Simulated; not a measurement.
## Field-gradient calculation of RbBH4

- system: RbBH4 (P-4m2, 12 atoms in the cell)
- method: DFT, r2SCAN, plane-wave PAW, default files, scalar-relativistic, frozen cores, no spin polarisation

It belongs to a series of runs on one base structure; here: functional r2SCAN at the relaxed positions. Figures and captions count atoms from 1; the log counts them from 0 in places.

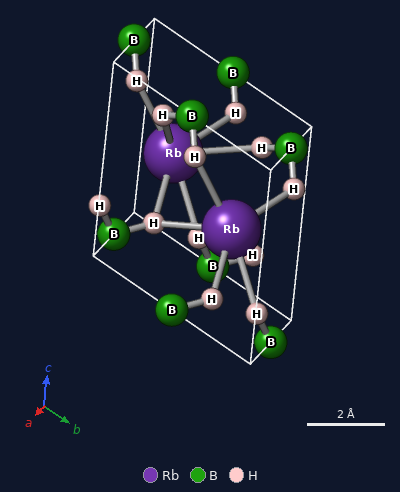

**Figure 1.** The input geometry (ball-and-stick view of the reduced cell, seen slightly off an axis).

Input file:
```yaml
crystal:
  lattice:
    - [-2.50285, 2.50285, 3.90805]
    - [2.50285, -2.50285, 3.90805]
    - [2.50285, 2.50285, -3.90805]
  atoms:
    - { symbol: Rb, position: [0.2499974441, 0.2499974441, 0.0] }
    - { symbol: Rb, position: [0.7500025559, 0.7500025559, 0.0] }
    - { symbol: B, position: [0.5, 0.0, 0.5] }
    - { symbol: B, position: [0.0, 0.5, 0.5] }
    - { symbol: H, position: [0.4473297033, 0.2206503002, 0.5000355161] }
    - { symbol: H, position: [0.7793496998, 0.2793852159, 0.2266794031] }
    - { symbol: H, position: [0.7206147841, 0.9472941872, 0.4999644839] }
    - { symbol: H, position: [0.0527058128, 0.5526702967, 0.7733205969] }
    - { symbol: H, position: [0.5526702967, 0.0527058128, 0.7733205969] }
    - { symbol: H, position: [0.2206503002, 0.4473297033, 0.5000355161] }
    - { symbol: H, position: [0.2793852159, 0.7793496998, 0.2266794031] }
    - { symbol: H, position: [0.9472941872, 0.7206147841, 0.4999644839] }
kpoints:
  mp_grid: { grid: [8, 8, 8] }
scf:
  occupations: { method: fermi_dirac, width: 0.02 }
hamiltonian:
  xc: r2scan
  pseudopotentials: { kind: paw, frozen_core: stored }
output:
  forces: true
  stress: true
  populations: true
  efg:
    quadrupole_moments_barn: { Rb: 0.1335, B: 0.04059, H: 0.00285783 }
```

Run on 1 thread of Intel Xeon (Sapphire Rapids), 64 GiB of memory available, shared host.

Launched with:
```bash
dft run input.yaml --threads 1 --pin off --max-ram 3072MiB --backend cpu --events-out ev --progress --plain --runs-dir out
```

Log:
```
Rb: output.efg is read without spin–orbit coupling, which moves field gradients at and beside such atoms by some per cent and up to a factor of two; PAW files take it under magnetization.noncollinear and magnetization.spin_orbit
Engine: dft, x86_64-unknown-linux-gnu
Pseudopotentials: kind: paw
Pseudopotential: Rb, paw, valence charge 9, recommended cutoff 500 eV (meta_gga), Rb.paw
Pseudopotential: B, paw, valence charge 3, recommended cutoff 500 eV (meta_gga), B.paw
Pseudopotential: H, paw, valence charge 1, recommended cutoff 500 eV (meta_gga), H.paw
Functional definition: r2SCAN
  parameter k0 = 0.174
  parameter k1 = 0.065
  parameter a1 = 4.9479
  exchange = r2scan_x(k0 = k0, k1 = k1, a1 = a1)
  correlation = r2scan_c
Crystal: 12 atoms, lattice volume = 97.924 Å³
Basis set: ecut = 500 eV, 2487 PW (Γ), exchange–correlation on 160×160×160 points (64 copies of the dense FFT grid, shifted against one another)
Bands: 28, of which v1, the nominal top of the filled ones, is band 16 counted from 1 (15 counted from 0)
Symmetry: 8 space group operations
Space group: I-42m (ITA 121), of the structure as read, at distance tolerance 4.6e-5 Å
k-points: 59 of 512 (time reversal used)
Non-local potential: Rb, projectors of the file, l = 0: 3, l = 1: 2, l = 2: 2
Non-local potential: B, projectors of the file, l = 0: 2, l = 1: 2, l = 2: 1
Non-local potential: H, projectors of the file, l = 0: 2, l = 1: 1
PAW form: soft (Blöchl's): semilocal exchange-correlation on the pseudo side does not see the compensation charge
PAW frozen core: Rb, as the file was generated: the input asks for it (`frozen_core: stored`)
PAW frozen core: B, as the file was generated: the input asks for it (`frozen_core: stored`)
PAW one-centre angular grid: Rb, 302 points (default); XC on 160 Gauss nodes
PAW one-centre angular grid: B, 302 points (default); XC on 160 Gauss nodes
PAW one-centre angular grid: H, 302 points (default); XC on 160 Gauss nodes
Initial density: superposition of atomic densities (neutral atoms: chi_scale 0, normalization atom), corrected by the library's trained network
Initial wavefunctions: pseudopotential atomic-orbital guess
Functional: x = r2scan, c = r2scan; τ floored in thin density (d = 2e-4 eV/Å³)
SCF iter   1: F=—  HF=-6998.353318 eV  |F-HF|=—  |Δ(HF+E_count)|=         —  Δρ=4.85e-3  dr2=1.19e-2  dr2_τ=4.97e-1  ethr=1.77e-3  ⟨swp⟩=7.4  Hψ=9951  notcnv=0  defer=19
preconditioner: auto → none  [insulator: Δε(μ)=5.210 eV  Ē_g=15.513 eV  σ=0.020 eV  W_gap=1.00  n_scr=14 (ndim 8)  ℏωp=19.9 eV  f_vac=0.000  D(μ)=0.00/eV (n_scr^D=0)  ε∞_Penn≈2.6]
SCF iter   2: F=—  HF=-6998.220354 eV  |F-HF|=—  |Δ(HF+E_count)|=   1.33e-1  Δρ=3.20e-3  dr2=5.04e-3  dr2_τ=3.85e-4  ethr=3.73e-5  ⟨swp⟩=3.4  Hψ=4023  notcnv=0  defer=257
SCF iter   3: F=—  HF=-6998.222192 eV  |F-HF|=—  |Δ(HF+E_count)|=   1.84e-3  Δρ=1.25e-3  dr2=2.38e-3  dr2_τ=1.68e-4  ethr=1.58e-5  ⟨swp⟩=2.1  Hψ=2629  notcnv=0  defer=257
SCF iter   4: F=—  HF=-6998.221361 eV  |F-HF|=—  |Δ(HF+E_count)|=   8.32e-4  Δρ=3.51e-4  dr2=1.19e-4  dr2_τ=8.36e-6  ethr=7.44e-6  ⟨swp⟩=2.0  Hψ=1961  notcnv=0  defer=257
SCF iter   5: F=—  HF=-6998.221360 eV  |F-HF|=—  |Δ(HF+E_count)|=   5.92e-7  Δρ=5.39e-5  dr2=2.34e-6  dr2_τ=3.08e-7  ethr=3.71e-7  ⟨swp⟩=2.1  Hψ=2144  notcnv=0  defer=257
SCF iter   6: F=—  HF=-6998.221362 eV  |F-HF|=—  |Δ(HF+E_count)|=   1.79e-6  Δρ=6.15e-6  dr2=2.16e-8  dr2_τ=3.69e-9  ethr=3.13e-10  ⟨swp⟩=10.3  Hψ=10803  notcnv=0
SCF iter   7: F=-6998.221362 eV  HF=-6998.221362 eV  |F-HF|=1.23e-9  |Δ(HF+E_count)|=   2.93e-8  Δρ=1.46e-6  dr2=2.28e-9  dr2_τ=1.24e-10  ethr=6.77e-11  ⟨swp⟩=3.0  Hψ=5287  notcnv=0
SCF 1 converged in 7 iterations: F = -6998.221362 eV  dr2 = 2.28e-9
  greatest PAW one-centre occupation: 0.975 electrons in one spin orbital (limit 2), on the Rb atom at site 1 (counted from 0), in its partial waves of l = 0
```

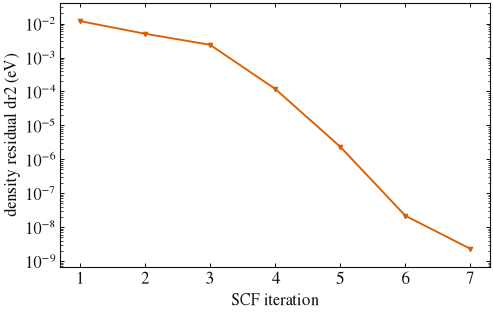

**Figure 2.** Convergence of the self-consistent field: density residual dr2 against the SCF iteration. The residual falls at every step.

```
SCF converged after 7 iterations
Free energy (F): -6998.221362 eV
Harris-Foulkes:  -6998.221362 eV  (|F-HF|=1.23e-9)
Internal energy: -6998.221362 eV  (E = F + TS)
E sigma→0 (E₀):  -6998.221362 eV
Fermi energy:    6.465444 eV
--- Per-component energies (eV) ---
  E_band       = -140.109659
  E_kinetic    = 627.002568
  E_local      = -1060.126537  (includes V_loc(G=0)·N_el)
  E_nonlocal   = 383.932496
  E_hartree    = 237.562365
  E_xc         = -397.462095
  E_vxc        = -503.267896  (∫ρ·V_xc dr)
  E_paw        = -5435.845037  (= ΣΔE_a)
  E_vpaw       = -88.162870  (= ΣTr[D̂ρ^β])
  E_aug_tail   = -0.004226  (compensation charges beyond the density's cutoff)
  E_vtau       = 25.391850  (kinetic-family band-sum trace: ∫τ·v_τ [+ j·A + Jᵃ·Aᵃ] dr)
  E_ewald      = -1353.280896
  E_smearing   = -0.000000  (= −TS)
  E_closure    = -0.000000  (closes the sum)
  Σ components = -6998.221362   (vs F -6998.221362, Δ=0.00e0)
--- Forces (eV/Å), atoms counted from 1 ---
  atom   1  Rb     0.00000000    -0.00000000    -0.00080853
  atom   2  Rb     0.00000000    -0.00000000     0.00080853
  atom   3  B      0.00000000     0.00000000     0.00000000
  atom   4  B      0.00000000    -0.00000000     0.00000000
  atom   5  H     -0.12159493     0.12025899    -0.10556229
  atom   6  H      0.12025899     0.12159493     0.10556229
  atom   7  H      0.12159493    -0.12025899    -0.10556229
  atom   8  H     -0.12025899    -0.12159493     0.10556229
  atom   9  H     -0.12159493    -0.12025899     0.10556229
  atom  10  H      0.12025899    -0.12159493    -0.10556229
  atom  11  H      0.12159493     0.12025899     0.10556229
  atom  12  H     -0.12025899     0.12159493    -0.10556229
  max |Σ_I F_I| component: 8.33e-17 eV/Å
--- Stress (GPa, compression-positive) ---
       27.474306      -0.000000       0.000000
        0.000000      27.474306      -0.000000
        0.000000      -0.000000      16.979688
  P = ⅓ Tr σ = 23.9761 GPa (239.761 kbar)
--- PAW observables at the nuclei: V_zz in 10²¹ V/m², potentials from the cell's mean, atoms counted from 1 ---
  atom   1  Rb V_zz =    -1.309041   η = 0.0006   by run symmetry: allowed   C_q = -4.2256 MHz
            electrostatic potential = -5305.759996 V   contact ρ = none
  atom   2  Rb V_zz =    -1.309041   η = 0.0006   by run symmetry: allowed   C_q = -4.2256 MHz
            electrostatic potential = -5305.759996 V   contact ρ = none
  atom   3  B  V_zz =    +0.120235   η = 0.0008   by run symmetry: allowed   C_q = +0.1180 MHz
            electrostatic potential = -325.822453 V   contact ρ = none
  atom   4  B  V_zz =    +0.120235   η = 0.0008   by run symmetry: allowed   C_q = +0.1180 MHz
            electrostatic potential = -325.822453 V   contact ρ = none
  atom   5  H  V_zz =    +2.353913   η = 0.1071   by run symmetry: allowed   C_q = +0.1627 MHz
            electrostatic potential = -43.286818 V   contact ρ = none
  atom   6  H  V_zz =    +2.353913   η = 0.1071   by run symmetry: allowed   C_q = +0.1627 MHz
            electrostatic potential = -43.286818 V   contact ρ = none
  atom   7  H  V_zz =    +2.353913   η = 0.1071   by run symmetry: allowed   C_q = +0.1627 MHz
            electrostatic potential = -43.286818 V   contact ρ = none
  atom   8  H  V_zz =    +2.353913   η = 0.1071   by run symmetry: allowed   C_q = +0.1627 MHz
            electrostatic potential = -43.286818 V   contact ρ = none
  atom   9  H  V_zz =    +2.353913   η = 0.1071   by run symmetry: allowed   C_q = +0.1627 MHz
            electrostatic potential = -43.286818 V   contact ρ = none
  atom  10  H  V_zz =    +2.353913   η = 0.1071   by run symmetry: allowed   C_q = +0.1627 MHz
            electrostatic potential = -43.286818 V   contact ρ = none
  atom  11  H  V_zz =    +2.353913   η = 0.1071   by run symmetry: allowed   C_q = +0.1627 MHz
            electrostatic potential = -43.286818 V   contact ρ = none
  atom  12  H  V_zz =    +2.353913   η = 0.1071   by run symmetry: allowed   C_q = +0.1627 MHz
            electrostatic potential = -43.286818 V   contact ρ = none
--- Band table (eV; the first three rows and the last of 59) ---
  k-point 0: bands = ["-21.7036", "-21.4110", "-5.9178", "-5.9178", "-5.4021", "-5.3031", "-4.9023", "-4.9023", "-4.8386", "-2.4057", "0.2122", "0.2122", "1.7683", "2.0089", "3.8281", "3.8281", "9.4475", "9.4767", "13.2216", "13.4311", "13.4311", "14.6197", "14.7463", "14.7463", "14.9220", "16.3997", "16.3997", "16.6983"]
  k-point 1: bands = ["-21.6843", "-21.4282", "-5.9852", "-5.7785", "-5.6465", "-5.3647", "-5.3427", "-4.8732", "-4.1334", "-2.7119", "0.3577", "0.7343", "1.8909", "1.9475", "3.4226", "3.7812", "9.6036", "10.0593", "12.6572", "13.1514", "13.5166", "14.3068", "14.3136", "14.9068", "15.2086", "16.1828", "16.4178", "16.8875"]
  k-point 2: bands = ["-21.6372", "-21.4693", "-6.3548", "-6.1394", "-5.6557", "-5.2609", "-5.2305", "-4.8014", "-3.3977", "-3.2202", "0.6819", "1.3778", "1.7709", "2.4447", "2.7302", "3.6632", "10.0059", "11.1315", "11.5774", "12.8518", "13.6140", "13.9213", "14.3303", "14.4261", "15.3720", "15.9590", "15.9919", "16.7285"]
  k-point 58: bands = ["-21.6513", "-21.4468", "-7.0729", "-6.2080", "-6.2080", "-4.8073", "-4.7951", "-4.7951", "-2.9848", "-2.3910", "0.2834", "1.2090", "1.2090", "3.5000", "3.5000", "3.5429", "10.1654", "10.3795", "10.8396", "11.2031", "11.2031", "11.8819", "14.3572", "15.3219", "15.3219", "15.4807", "17.2921", "17.7779"]
--- Löwdin populations: 12 sites ---
  site symbol       q [e]
     0     Rb      8.0397
     1     Rb      8.0397
     2      B      3.7339
     3      B      3.7339
     4      H      1.0405
     5      H      1.0405
     6      H      1.0405
     7      H      1.0405
     8      H      1.0405
     9      H      1.0405
    10      H      1.0405
    11      H      1.0405
  spilling = 0.004035 (of n_electrons = 32.000000)
```

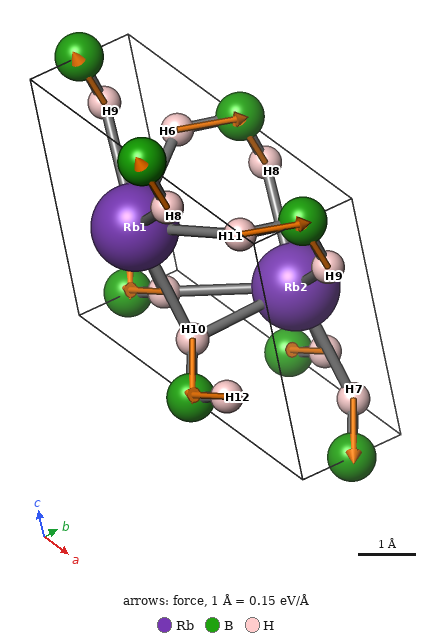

**Figure 3.** Forces on the atoms as orange arrows (ball-and-stick view of the reduced cell, seen slightly off an axis; atoms are numbered from 1 in the order of the input). The largest act on all 8 H atoms (0.20 eV/Å). The geometry is not a stationary point of this energy.

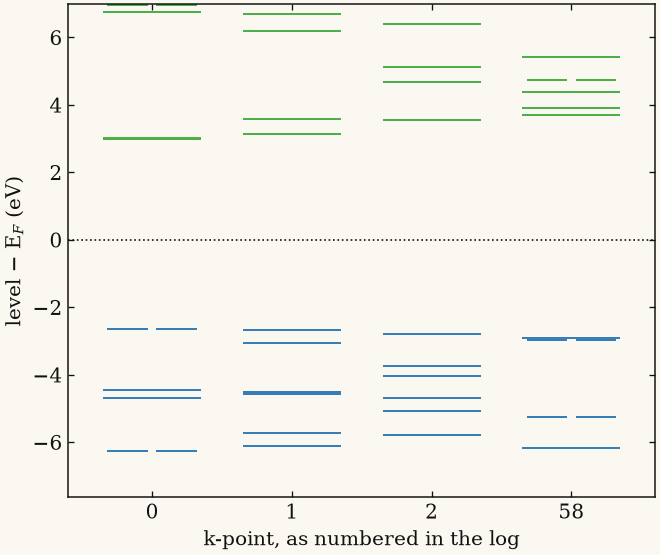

**Figure 4.** Kohn–Sham levels near the Fermi level (dotted) at the few k-points that the log prints; levels within 0.02 eV of each other stand side by side. Among these points the highest filled and lowest empty levels are 5.62 eV apart; the gap on the full mesh, 5.27 eV, has an edge at a point that isn't printed.

Summary:

| quantity | value |
| --- | --- |
| outcome | converged |
| space group (tolerance 0.01 Å) | P-4m2 (115) |
| electrons treated | 32 |
| free energy | −6998.2214 eV |
| Fermi energy | 6.465 eV |
| gap on the k-point mesh | 5.27 eV |
| pressure | 23.98 GPa |
| field gradient V_zz (10²¹ V/m²) | Rb −1.31, Rb −1.31, B 0.12, B 0.12, H 2.35, H 2.35, H 2.35, H 2.35 (the first 8 of 12 sites) |
| largest force (length of the vector), held atoms and coordinates included | 0.201 eV/Å |
| wall time | 25 s |
| peak memory | 0.69 GiB |

The source structure is a doubtful database entry. Warnings of the run: the field gradients leave out spin–orbit coupling. The cell is under a pressure of 24 GPa at this level, so it is not at its equilibrium volume.
